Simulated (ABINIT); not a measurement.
# Bands of RbCl along high-symmetry lines

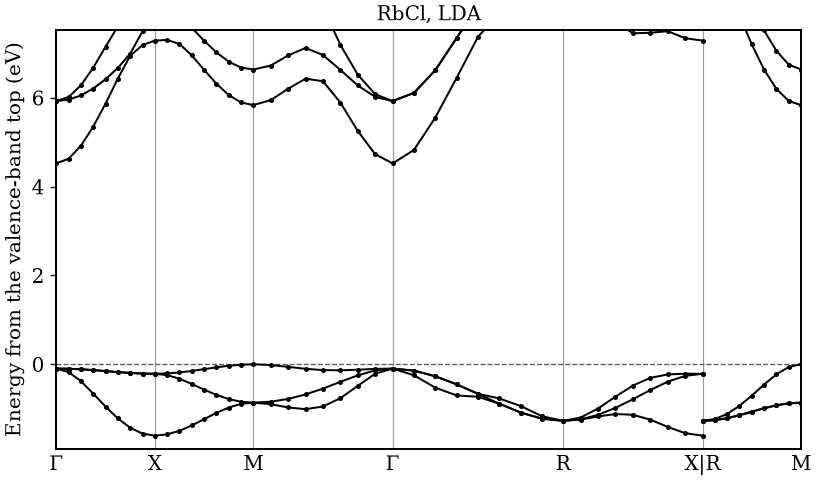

RbCl in the cubic space group Pm3̄m, with a = 3.936 Å. These bands were calculated in ABINIT with the LDA functional (a plane-wave cutoff of 653 eV). Dots are the computed points. Zero is the top of the valence band.

Along this path the valence-band top lies at M and the conduction-band bottom at Γ. The gap between them is 4.52 eV and indirect; the smallest vertical gap is 4.62 eV, at Γ. The top valence bands (3 of them) reach down to −1.6 eV. LDA as a rule gives too small a gap, so the measured one is probably larger. RbCl normally takes another structure (Fm3̄m).

Measured cost of this study's runs, whether or not they are used above (ABINIT, LDA, RbCl, 2 atoms, cutoff 24 Ha), all on 4 MPI ranks of AMD EPYC 7571, shared host:

| run | k-mesh | wall time |
| --- | --- | --- |
| SCF | 6×6×6 | 18 s |
| bands | – | 25 s |

Each time is that of one step. Some steps read the files of earlier runs, which need not all be listed here.
